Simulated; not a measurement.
**C2H2SSe: single points with varied inputs**

Aim: run C2H2SSe under a spread of inputs, and see what each costs and gives.

Computed with an electronic-structure code, Gaussian basis. Level: the settings change from run to run.

### 1 The relaxed structure

An earlier PBE0-D4 in a triple-zeta def2 set relaxation fixed the geometry.

SMILES `SC=C=[Se]`, 6 atoms, charge 0, spin multiplicity 1.

Atoms are counted from 1 here; the program's logs count them from 0.

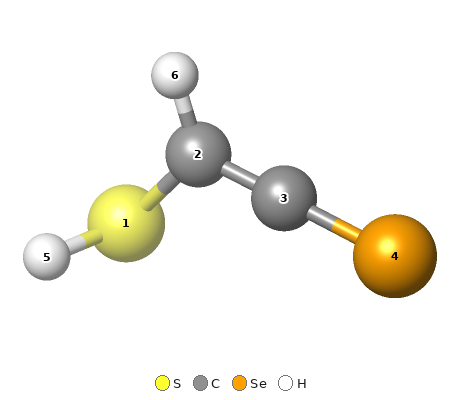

The geometry (sulfur yellow, carbon grey, selenium orange, hydrogen white); atoms are numbered from 1 in the order of the file.

### 2 wB97M-V/def2-mTZVP

This run has a grid of angular degree 47, a point charge of -1.00 e beside it.

The input, in.yaml:

```yaml
crystal:
  periodic: [false, false, false]
  atoms:
    - {symbol: S, position_ang: [1.121638, 0.529173, -1.084899]}
    - {symbol: C, position_ang: [0.340644, -0.115543, 0.361596]}
    - {symbol: C, position_ang: [-0.806983, -0.724116, 0.220746]}
    - {symbol: Se, position_ang: [-2.286949, -1.514036, 0.015209]}
    - {symbol: H, position_ang: [0.832510, 1.829182, -0.882007]}
    - {symbol: H, position_ang: [0.841241, -0.068660, 1.323054]}
basis:
  gaussian: {orbitals: def2-mTZVP, final_grid: {core_spheres: 20, valence_spheres: 16, degree: 47}, point_charges: [{charge: -1.00, position_ang: [5.662, -0.673, -0.320]}]}
hamiltonian: {xc: {name: wB97M-V}}
```

The run is started by

```bash
$ dft run in.yaml --threads 2 --pin off --events-out ev --progress --plain --max-ram 4352MiB
```

Log, shortened:

```text
Functional definition: wB97M-V
  name "wB97M-V"
  cite "Mardirossian & Head-Gordon, J. Chem. Phys. 144, 214110 (2016) doi:10.1063/1.4952647"
  cite "Becke, J. Chem. Phys. 107, 8554 (1997) doi:10.1063/1.475007"
  cite "Vydrov & Van Voorhis, J. Chem. Phys. 133, 244103 (2010) doi:10.1063/1.3521275"
  # Of w^i u^j: cxij and so on, Table III.
[...]
  gx(w, u) = 1 - cx + cx01*u + cx10*w
  gss(w, u) = css00 + css04*u^4 + css10*w + css20*w^2 + css43*w^4*u^3
  gos(w, u) = cos00 + cos10*w + (cos20 + cos21*u)*w^2 + (cos60 + cos61*u)*w^6
[...]
      + integral(e_c_pw_mod_opposite_spin*gos(b97_w_opposite, b97_u_opposite)) + vv10(b, c)
940 factors; integrals over basis functions are off by at most 1.0e-3 eV
240 factors; integrals over basis functions are off by at most 6.0e-6 eV
[...]
mean field -78285.17663945 eV, -2876.9271779011 hartree, gradient 2.2e-5 eV, S^2 0.000000; 0 other end points of the search recorded, 0 dependent functions left out
reference -78285.17668058 eV, -2876.9271794127 hartree; 32, 32 occupied and 70, 70 virtual orbitals, 940 factors
Total energy: -78285.17668058 eV, -2876.9271794127 hartree
```

Run time: 7.5 s. Hardware: 2 threads of Arm Neoverse V1, shared host.

### 3 wB97/cc-pVTZ

This run has a grid of angular degree 11.

in.yaml, as its differences from that of step 2:

```diff
@@ -10,3 +10,4 @@
 basis:
-  gaussian: {orbitals: def2-mTZVP, final_grid: {core_spheres: 20, valence_spheres: 16, degree: 47}, point_charges: [{charge: -1.00, position_ang: [5.662, -0.673, -0.320]}]}
-hamiltonian: {xc: {name: wB97M-V}}
+  gaussian: {orbitals: cc-pVTZ, final_grid: {core_spheres: 5, valence_spheres: 4, degree: 11}}
+hamiltonian: {xc: {name: wB97}}
+output: {forces: true}
```

Same command.

Log, shortened:

```text
Functional definition: wB97
  name "wB97"
  cite "Chai & Head-Gordon, J. Chem. Phys. 128, 084106 (2008) doi:10.1063/1.2834918"
  cite "Becke, J. Chem. Phys. 107, 8554 (1997) doi:10.1063/1.475007"
[...]
  # The coefficients of nought are those of the uniform gas.
[...]
      + integral(e_c_pw_opposite_spin*poly(b97_u_opposite, 1, cos1, cos2, cos3, cos4))
1096 factors; their error is unknown
290 factors; integrals over basis functions are off by at most 5.7e-5 eV
[...]
mean field -78295.37595722 eV, -2877.3019959160 hartree, gradient 4.3e-5 eV, S^2 0.000000; 0 other end points of the search recorded, 0 dependent functions left out
[...]
reference -78295.37595127 eV, -2877.3019956974 hartree; 32, 32 occupied and 133, 133 virtual orbitals, 1096 factors
Total energy: -78295.37595127 eV, -2877.3019956974 hartree
Atom 0 at     1.121638     0.529173    -1.084899 Å, force    -0.054880     0.225499     0.086729 eV/Å
Atom 1 at     0.340644    -0.115543     0.361596 Å, force     0.120129     0.029829    -0.073979 eV/Å
Atom 2 at    -0.806983    -0.724116     0.220746 Å, force    -0.203141    -0.102255     0.061157 eV/Å
Atom 3 at    -2.286949    -1.514036     0.015209 Å, force     0.134193     0.066943     0.007020 eV/Å
Atom 4 at     0.832510     1.829182    -0.882007 Å, force     0.057197    -0.215220    -0.040579 eV/Å
Atom 5 at     0.841241    -0.068660     1.323054 Å, force    -0.053498    -0.004796    -0.040348 eV/Å
Dipole moment:    -0.004300     0.162610     0.195542 e Å
```

Run time: 3.3 s. Hardware: 2 threads of Arm Neoverse V1, shared host.

Largest force 0.248 eV/Å, dipole 1.22 D.

### 4 rPW86-PBE/6-31G*

This run has charge +1, multiplicity 2, restricted open-shell orbitals, D3(BJ) dispersion.

in.yaml, as its differences from that of step 3:

```diff
@@ -10,4 +10,5 @@
 basis:
-  gaussian: {orbitals: cc-pVTZ, final_grid: {core_spheres: 5, valence_spheres: 4, degree: 11}}
-hamiltonian: {xc: {name: wB97}}
-output: {forces: true}
+  gaussian: {orbitals: "6-31G*"}
+total_charge: 1
+magnetization: {spin_polarized: false, initial_magnetization: 1}
+hamiltonian: {xc: {name: rPW86-PBE}, dispersion: d3bj}
```

Same command.

Log:

```text
Functional definition: rPW86-PBE
  name "rPW86-PBE"
  cite "Murray, Lee & Langreth, J. Chem. Theory Comput. 5, 2754 (2009) doi:10.1021/ct900365q"
  cite "Perdew, Burke & Ernzerhof, Phys. Rev. Lett. 77, 3865 (1996) doi:10.1103/PhysRevLett.77.3865"
  parent pbe
  exchange = rpw86_x
  correlation = pbe_c
992 factors; their error is unknown
mean field evaluation 1: about -78279.2531 eV, gradient 1.0e2 eV
mean field evaluation 2: about -78075.1167 eV, gradient 2.2e2 eV
mean field evaluation 4: about -78299.9567 eV, gradient 5.0e1 eV
mean field evaluation 8: about -78310.0496 eV, gradient 1.3e0 eV
mean field evaluation 16: about -78309.9817 eV, gradient 1.4e-3 eV
mean field evaluation 32: about -78309.7797 eV, gradient 3.5e0 eV
mean field evaluation 64: about -78297.0591 eV, gradient 1.5e1 eV
mean field -78309.98168864 eV, -2877.8387466453 hartree, gradient 2.1e-5 eV, S^2 0.750000; 3 other end points of the search recorded, 0 dependent functions left out
reference -78309.98177898 eV, -2877.8387499655 hartree; 32, 31 occupied and 56, 57 virtual orbitals, 992 factors
Total energy: -78310.14031105 eV, -2877.8445759114 hartree
```

Wall time 8.5 s (2 threads of Arm Neoverse V1, shared host).

### 5 r2SCAN50/cc-pVTZ-DK

This run has charge +1, multiplicity 2, atoms shaken by 0.15 Å.

The input, in.yaml:

```yaml
crystal:
  periodic: [false, false, false]
  atoms:
    - {symbol: S, position_ang: [1.044792, 0.638237, -1.034029]}
    - {symbol: C, position_ang: [0.372533, -0.335197, 0.372243]}
    - {symbol: C, position_ang: [-0.662242, -0.627499, 0.350874]}
    - {symbol: Se, position_ang: [-2.545597, -1.795269, 0.203071]}
    - {symbol: H, position_ang: [0.959266, 1.701214, -0.679454]}
    - {symbol: H, position_ang: [0.800089, 0.131085, 1.072291]}
basis:
  gaussian: {orbitals: cc-pVTZ-DK}
total_charge: 1
magnetization: {spin_polarized: true, initial_magnetization: 1}
hamiltonian: {xc: {name: r2SCAN50}}
output: {forces: true}
```

Same command.

Log, shortened:

```text
Functional definition: r2SCAN50
  name "r2SCAN50"
  cite "Bursch, Neugebauer, Ehlert & Grimme, J. Chem. Phys. 156, 134105 (2022) doi:10.1063/5.0086040"
  cite "Furness, Kaplan, Ning, Perdew & Sun, J. Phys. Chem. Lett. 11, 8208 (2020) doi:10.1021/acs.jpclett.0c02405"
  cite "Furness, Kaplan, Ning, Perdew & Sun, J. Phys. Chem. Lett. 11, 9248 (2020) doi:10.1021/acs.jpclett.0c03077"
  parent r2scan
[...]
1304 factors; their error is unknown
[...]
mean field -79072.36772851 eV, -2905.8559168469 hartree, gradient 9.6e-7 eV, S^2 0.761008; 6 other end points of the search recorded, 0 dependent functions left out
[...]
reference -79072.36773536 eV, -2905.8559170985 hartree; 32, 31 occupied and 133, 134 virtual orbitals, 1304 factors
Total energy: -79072.36773536 eV, -2905.8559170985 hartree
Relativity: scalar
Atom 0 at     1.044792     0.638237    -1.034029 Å, force     1.295108   -10.761080    -5.327756 eV/Å
Atom 1 at     0.372533    -0.335197     0.372243 Å, force    19.577336     7.036127    -3.932013 eV/Å
Atom 2 at    -0.662242    -0.627499     0.350874 Å, force   -27.431931   -10.713105    -1.488983 eV/Å
Atom 3 at    -2.545597    -1.795269     0.203071 Å, force     3.834568     2.556399     0.310921 eV/Å
Atom 4 at     0.959266     1.701214    -0.679454 Å, force    -1.240214     9.624886     4.282977 eV/Å
Atom 5 at     0.800089     0.131085     1.072291 Å, force     3.965134     2.256772     6.154854 eV/Å
Dipole moment:     0.280824     0.362361     0.246767 e Å
```

It took 61 s on 2 threads of Arm Neoverse V1, shared host; peak memory 0.89 GiB.

Largest force 29.487 eV/Å, ⟨S²⟩ 0.761.

### 6 PBE0-DH/cc-pVDZ

Set apart from the defaults: high accuracy.

The input, in.yaml:

```yaml
crystal:
  periodic: [false, false, false]
  atoms:
    - {symbol: S, position_ang: [1.121638, 0.529173, -1.084899]}
    - {symbol: C, position_ang: [0.340644, -0.115543, 0.361596]}
    - {symbol: C, position_ang: [-0.806983, -0.724116, 0.220746]}
    - {symbol: Se, position_ang: [-2.286949, -1.514036, 0.015209]}
    - {symbol: H, position_ang: [0.832510, 1.829182, -0.882007]}
    - {symbol: H, position_ang: [0.841241, -0.068660, 1.323054]}
basis:
  gaussian: {orbitals: cc-pVDZ}
hamiltonian: {xc: {name: PBE0-DH}}
accuracy: high
output: {forces: true}
```

Same command.

Log, shortened:

```text
Functional definition: PBE0-DH
  name "PBE0-DH"
  cite "Brémond & Adamo, J. Chem. Phys. 135, 024106 (2011) doi:10.1063/1.3604569"
  cite "Perdew, Burke & Ernzerhof, Phys. Rev. Lett. 77, 3865 (1996) doi:10.1103/PhysRevLett.77.3865"
[...]
1782 factors; integrals over basis functions are off by at most 4.6e-9 eV
[...]
mean field -78268.89191504 eV, -2876.3287253171 hartree, gradient 2.0e-8 eV, S^2 0.000000; 0 other end points of the search recorded, 0 dependent functions left out
16 core orbitals not correlated: weight in the atoms' cores, before any rotation towards them, 1.000 or more for the frozen orbitals, at most 0.000 for the correlated occupied ones
reference -78268.89191636 eV, -2876.3287253660 hartree; 16, 16 occupied and 51, 51 virtual orbitals, 1782 factors
second order -18.25520319 eV of doubles, -0.00000000 eV of singles
[...]
Total energy: -78271.17381676 eV, -2876.4125836589 hartree
Atom 0 at     1.121638     0.529173    -1.084899 Å, force     0.170228    -0.054494    -0.238868 eV/Å
Atom 1 at     0.340644    -0.115543     0.361596 Å, force     0.287015     0.189570     0.031169 eV/Å
Atom 2 at    -0.806983    -0.724116     0.220746 Å, force    -0.382580    -0.210548    -0.016156 eV/Å
Atom 3 at    -2.286949    -1.514036     0.015209 Å, force    -0.108351    -0.057230    -0.008945 eV/Å
Atom 4 at     0.832510     1.829182    -0.882007 Å, force    -0.042692     0.139410     0.036478 eV/Å
Atom 5 at     0.841241    -0.068660     1.323054 Å, force     0.076380    -0.006708     0.196322 eV/Å
Dipole moment:    -0.016365     0.175553     0.178040 e Å
```

It took 17 s on 2 threads of Arm Neoverse V1, shared host.

Largest force 0.437 eV/Å, dipole 1.20 D.

### 7 LC-wPBE/def2-SVP

Set apart from the defaults: charge +1, multiplicity 2, high accuracy.

in.yaml, as its differences from that of step 6:

```diff
@@ -10,4 +10,6 @@
 basis:
-  gaussian: {orbitals: cc-pVDZ}
-hamiltonian: {xc: {name: PBE0-DH}}
+  gaussian: {orbitals: def2-SVP}
+total_charge: 1
+magnetization: {spin_polarized: true, initial_magnetization: 1}
+hamiltonian: {xc: {name: LC-wPBE}}
 accuracy: high
```

Same command.

Log, shortened:

```text
Functional definition: LC-wPBE
  name "LC-wPBE"
  cite "Vydrov & Scuseria, J. Chem. Phys. 125, 234109 (2006) doi:10.1063/1.2409292"
  cite "Heyd & Scuseria, J. Chem. Phys. 120, 7274 (2004) doi:10.1063/1.1668634"
  cite "Ernzerhof & Perdew, J. Chem. Phys. 109, 3313 (1998) doi:10.1063/1.476928"
  cite "Perdew, Burke & Ernzerhof, Phys. Rev. Lett. 77, 3865 (1996) doi:10.1103/PhysRevLett.77.3865"
  parent pbe
[...]
1756 factors; integrals over basis functions are off by at most 8.3e-9 eV
462 factors; integrals over basis functions are off by at most 1.8e-9 eV
[...]
mean field -78253.99729128 eV, -2875.7813579900 hartree, gradient 3.5e-8 eV, S^2 0.821415; 4 other end points of the search recorded, 0 dependent functions left out
[...]
reference -78253.99729128 eV, -2875.7813579900 hartree; 32, 31 occupied and 56, 57 virtual orbitals, 1756 factors
Total energy: -78253.99729128 eV, -2875.7813579900 hartree
Atom 0 at     1.121638     0.529173    -1.084899 Å, force    -0.142037    -0.269182    -0.377113 eV/Å
Atom 1 at     0.340644    -0.115543     0.361596 Å, force     1.115332     0.919755    -0.399642 eV/Å
Atom 2 at    -0.806983    -0.724116     0.220746 Å, force    -2.425995    -1.498942    -0.312521 eV/Å
Atom 3 at    -2.286949    -1.514036     0.015209 Å, force     1.229885     0.663197     0.155107 eV/Å
Atom 4 at     0.832510     1.829182    -0.882007 Å, force     0.097067     0.066428     0.331107 eV/Å
Atom 5 at     0.841241    -0.068660     1.323054 Å, force     0.125747     0.118743     0.603062 eV/Å
Dipole moment:    -0.010468     0.205741     0.323083 e Å
```

It took 11 s on 2 threads of Arm Neoverse V1, shared host.

Largest force 2.869 eV/Å, ⟨S²⟩ 0.821.

### 8 PBEsol/6-31G*

This run has unrestricted orbitals, atoms shaken by 0.15 Å.

The input, in.yaml:

```yaml
crystal:
  periodic: [false, false, false]
  atoms:
    - {symbol: S, position_ang: [0.797465, 0.473876, -0.981947]}
    - {symbol: C, position_ang: [0.145101, -0.316734, 0.351487]}
    - {symbol: C, position_ang: [-0.796487, -0.660765, 0.485737]}
    - {symbol: Se, position_ang: [-2.458235, -1.172424, 0.109186]}
    - {symbol: H, position_ang: [0.659941, 1.784836, -0.637200]}
    - {symbol: H, position_ang: [0.841160, -0.375757, 1.225928]}
basis:
  gaussian: {orbitals: "6-31G*"}
magnetization: {spin_polarized: true, initial_magnetization: 0}
hamiltonian: {xc: {name: PBEsol}}
output: {forces: true}
```

Launched as before.

Log, shortened:

```text
Functional definition: PBEsol
  name "PBEsol"
  cite "Perdew et al., Phys. Rev. Lett. 100, 136406 (2008) doi:10.1103/PhysRevLett.100.136406"
  cite "Perdew, Burke & Ernzerhof, Phys. Rev. Lett. 77, 3865 (1996) doi:10.1103/PhysRevLett.77.3865"
  parent pbesol
[...]
992 factors; their error is unknown
[...]
mean field -78188.37735484 eV, -2873.3698698046 hartree, gradient 2.3e-5 eV, S^2 0.000000; 1 other end points of the search recorded, 0 dependent functions left out
[...]
reference -78188.37738488 eV, -2873.3698709086 hartree; 32, 32 occupied and 56, 56 virtual orbitals, 992 factors
Total energy: -78188.37738488 eV, -2873.3698709086 hartree
Atom 0 at     0.797465     0.473876    -0.981947 Å, force     1.600828     1.214865    -3.163673 eV/Å
Atom 1 at     0.145101    -0.316734     0.351487 Å, force    43.680803    15.525364    -2.067569 eV/Å
Atom 2 at    -0.796487    -0.660765     0.485737 Å, force   -46.581607   -16.880169     3.989381 eV/Å
Atom 3 at    -2.458235    -1.172424     0.109186 Å, force     1.173799     0.247844     0.993534 eV/Å
Atom 4 at     0.659941     1.784836    -0.637200 Å, force    -0.145005     0.002062     0.321282 eV/Å
Atom 5 at     0.841160    -0.375757     1.225928 Å, force     0.271183    -0.109966    -0.072955 eV/Å
Dipole moment:     0.328815     0.292982     0.227707 e Å
```

It took 2.4 s on 2 threads of Arm Neoverse V1, shared host.

Largest force 49.706 eV/Å, dipole 2.38 D, ⟨S²⟩ 0.000.

### 9 rPW86-PBE/def2-mTZVPP

Options: multiplicity 3, D3(BJ) dispersion.

The input, in.yaml:

```yaml
crystal:
  periodic: [false, false, false]
  atoms:
    - {symbol: S, position_ang: [1.121638, 0.529173, -1.084899]}
    - {symbol: C, position_ang: [0.340644, -0.115543, 0.361596]}
    - {symbol: C, position_ang: [-0.806983, -0.724116, 0.220746]}
    - {symbol: Se, position_ang: [-2.286949, -1.514036, 0.015209]}
    - {symbol: H, position_ang: [0.832510, 1.829182, -0.882007]}
    - {symbol: H, position_ang: [0.841241, -0.068660, 1.323054]}
basis:
  gaussian: {orbitals: def2-mTZVPP}
magnetization: {spin_polarized: true, initial_magnetization: 2}
hamiltonian: {xc: {name: rPW86-PBE}, dispersion: d3bj}
output: {forces: true}
```

Launched as before.

Log, shortened:

```text
Functional definition: rPW86-PBE
  name "rPW86-PBE"
  cite "Murray, Lee & Langreth, J. Chem. Theory Comput. 5, 2754 (2009) doi:10.1021/ct900365q"
  cite "Perdew, Burke & Ernzerhof, Phys. Rev. Lett. 77, 3865 (1996) doi:10.1103/PhysRevLett.77.3865"
  parent pbe
[...]
1102 factors; their error is unknown
[...]
mean field -78325.87027411 eV, -2878.4226413917 hartree, gradient 4.3e-5 eV, S^2 2.005588; 3 other end points of the search recorded, 0 dependent functions left out
[...]
reference -78325.87036557 eV, -2878.4226447528 hartree; 33, 31 occupied and 78, 80 virtual orbitals, 1102 factors
Total energy: -78326.02889763 eV, -2878.4284706987 hartree
Atom 0 at     1.121638     0.529173    -1.084899 Å, force     0.827255     0.372594    -1.329508 eV/Å
Atom 1 at     0.340644    -0.115543     0.361596 Å, force     0.228627     0.073394     0.705452 eV/Å
Atom 2 at    -0.806983    -0.724116     0.220746 Å, force     0.386191    -0.193585     0.507913 eV/Å
Atom 3 at    -2.286949    -1.514036     0.015209 Å, force    -2.080466    -1.057166    -0.358825 eV/Å
Atom 4 at     0.832510     1.829182    -0.882007 Å, force     0.238668     0.355208     0.256695 eV/Å
Atom 5 at     0.841241    -0.068660     1.323054 Å, force     0.399724     0.449555     0.218274 eV/Å
Dipole moment:     0.069375     0.193463     0.148157 e Å
```

Wall time 9 s (2 threads of Arm Neoverse V1, shared host).

Largest force 2.361 eV/Å, dipole 1.22 D, ⟨S²⟩ 2.006.

### 10 revPBE0/6-31G*

Set apart from the defaults: high accuracy.

in.yaml, as its differences from that of step 9:

```diff
@@ -10,5 +10,5 @@
 basis:
-  gaussian: {orbitals: def2-mTZVPP}
-magnetization: {spin_polarized: true, initial_magnetization: 2}
-hamiltonian: {xc: {name: rPW86-PBE}, dispersion: d3bj}
+  gaussian: {orbitals: "6-31G*"}
+hamiltonian: {xc: {name: revPBE0}}
+accuracy: high
 output: {forces: true}
```

Same command.

Log, shortened:

```text
Functional definition: revPBE0
  name "revPBE0"
  cite "Zhang & Yang, Phys. Rev. Lett. 80, 890 (1998) doi:10.1103/PhysRevLett.80.890"
  cite "Adamo & Barone, J. Chem. Phys. 110, 6158 (1999) doi:10.1063/1.478522"
  cite "Perdew, Burke & Ernzerhof, Phys. Rev. Lett. 77, 3865 (1996) doi:10.1103/PhysRevLett.77.3865"
[...]
1718 factors; integrals over basis functions are off by at most 6.7e-9 eV
[...]
mean field -78274.15024343 eV, -2876.5219653215 hartree, gradient 6.0e-8 eV, S^2 0.000000; 0 other end points of the search recorded, 0 dependent functions left out
[...]
reference -78274.15024594 eV, -2876.5219654136 hartree; 32, 32 occupied and 56, 56 virtual orbitals, 1718 factors
Total energy: -78274.15024594 eV, -2876.5219654136 hartree
Atom 0 at     1.121638     0.529173    -1.084899 Å, force     0.221294     0.079951    -0.267713 eV/Å
Atom 1 at     0.340644    -0.115543     0.361596 Å, force     0.252696     0.113468     0.199120 eV/Å
Atom 2 at    -0.806983    -0.724116     0.220746 Å, force    -0.235126    -0.143800     0.026680 eV/Å
Atom 3 at    -2.286949    -1.514036     0.015209 Å, force    -0.302007    -0.160381    -0.033832 eV/Å
Atom 4 at     0.832510     1.829182    -0.882007 Å, force    -0.004032     0.104053    -0.013079 eV/Å
Atom 5 at     0.841241    -0.068660     1.323054 Å, force     0.067175     0.006709     0.088824 eV/Å
Dipole moment:     0.002928     0.190460     0.197582 e Å
```

Wall time 6 s (2 threads of Arm Neoverse V1, shared host).

Largest force 0.356 eV/Å, dipole 1.32 D.

### 11 The runs in one table

```csv
level,charge,multiplicity,geometry,functions,energy (eV),time
wB97M-V/def2-mTZVP,0,1,"relaxed, point charge",102,-78285.177,7.5 s
wB97/cc-pVTZ,0,1,relaxed,165,-78295.376,3.3 s
rPW86-PBE/6-31G*,1,2,relaxed,88,-78310.140,8.5 s
r2SCAN50/cc-pVTZ-DK,1,2,shaken,165,-79072.368,61 s
PBE0-DH/cc-pVDZ,0,1,relaxed,83,-78271.174,17 s
LC-wPBE/def2-SVP,1,2,relaxed,88,-78253.997,11 s
PBEsol/6-31G*,0,1,shaken,88,-78188.377,2.4 s
rPW86-PBE/def2-mTZVPP,0,3,relaxed,111,-78326.029,9 s
revPBE0/6-31G*,0,1,relaxed,88,-78274.150,6 s
```

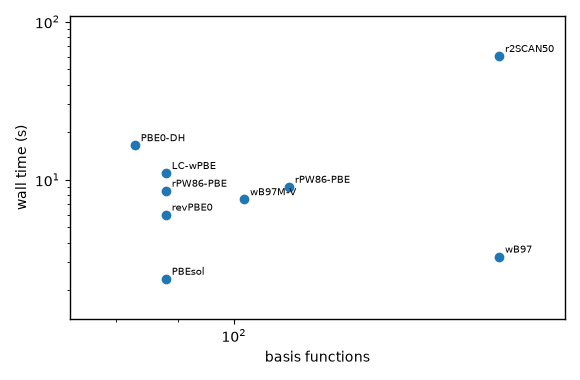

Wall time against the number of basis functions (shared host).

### 12 Outcome

| quantity | value |
| --- | --- |
| runs | 9 |
| quickest | PBEsol/6-31G*, 2.4 s |
| slowest | r2SCAN50/cc-pVTZ-DK, 61 s |
| spread of total energies, same state and geometry | 24.2 eV |
| dipole, same state and geometry | 1.20 to 1.32 D |

r2SCAN50/cc-pVTZ-DK took 26 times as long as PBEsol/6-31G*. The jobs differ in tasks and options as well as level. Total energies at one charge and spin differ by 24 eV between levels, so only differences within one level mean anything. At the PBE0-D4/def2-TZVP geometry and in the same state, runs without warnings or point charges leave forces up to 0.44 eV/Å (PBE0-DH/cc-pVDZ), against 49.7 eV/Å where the atoms were moved. At that geometry and state the dipole changes by 10 % between the lowest and highest value.
